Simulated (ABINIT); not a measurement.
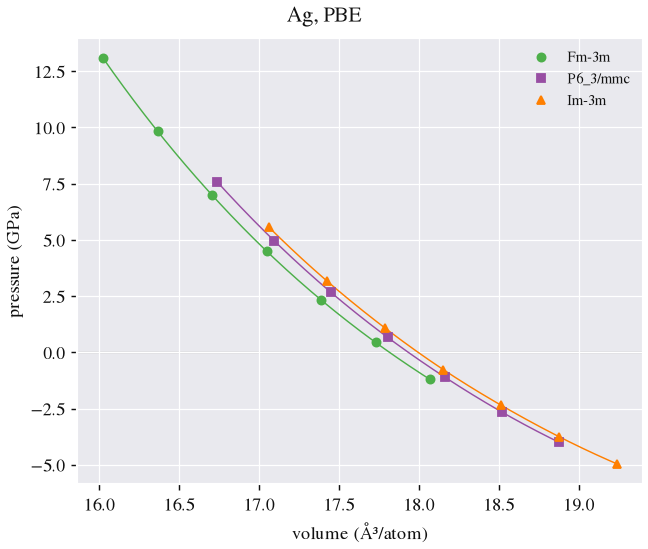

The figure shows the pressure against volume, with one curve for each structure, for Ag.

Calculation (ABINIT 10.8.3): plane-wave DFT, no spin polarisation; energies at scaled volumes of the given cell, shape and fractions fixed, counted from the fit's minimum, third-order Birch-Murnaghan fit. Level: PBE.

- occupations: Fermi–Dirac
- smearing width: 0.05 eV
- potentials: JTH PAW PBE v2.0
- wave cutoff: 462.6 eV

Settings that differ: Fm-3m: k mesh 11×11×11; P6_3/mmc: k mesh 10×10×6; Im-3m: k mesh 11×11×11.

Q: Order the curves by fitted equilibrium volume, smallest first.

A: Fm-3m 17.836, P6_3/mmc 17.953, Im-3m 18.016 Å³/atom.

Q: For Fm-3m: what does the pressure do across the range?

A: It falls from 13.08 GPa at volume 16.03 Å³/atom to −1.21 GPa at 18.07 Å³/atom, and changes sign near 17.82 Å³/atom.

Caveats: pressures at fixed basis lie under the slope of the energies.

The computed values:

Fm-3m:
| volume (Å³/atom) | pressure (GPa) |
| --- | --- |
| 16.03 | 13.08 |
| 16.37 | 9.83 |
| 16.71 | 6.99 |
| 17.05 | 4.50 |
| 17.39 | 2.33 |
| 17.73 | 0.44 |
| 18.07 | −1.21 |

P6_3/mmc:
| volume (Å³/atom) | pressure (GPa) |
| --- | --- |
| 16.74 | 7.59 |
| 17.09 | 4.97 |
| 17.45 | 2.67 |
| 17.81 | 0.66 |
| 18.16 | −1.10 |
| 18.52 | −2.65 |
| 18.87 | −3.99 |

Im-3m:
| volume (Å³/atom) | pressure (GPa) |
| --- | --- |
| 17.06 | 5.55 |
| 17.43 | 3.16 |
| 17.79 | 1.07 |
| 18.15 | −0.77 |
| 18.52 | −2.36 |
| 18.88 | −3.76 |
| 19.24 | −4.97 |

Run times: 3 timed runs behind this (PBE equation of state) took 29 to 90 s of wall time each, on one thread of various Arm Neoverse and Intel Xeon processors. Launch command: `abinit run.abi > log 2>&1`. The hosts were shared, so the times are rough.
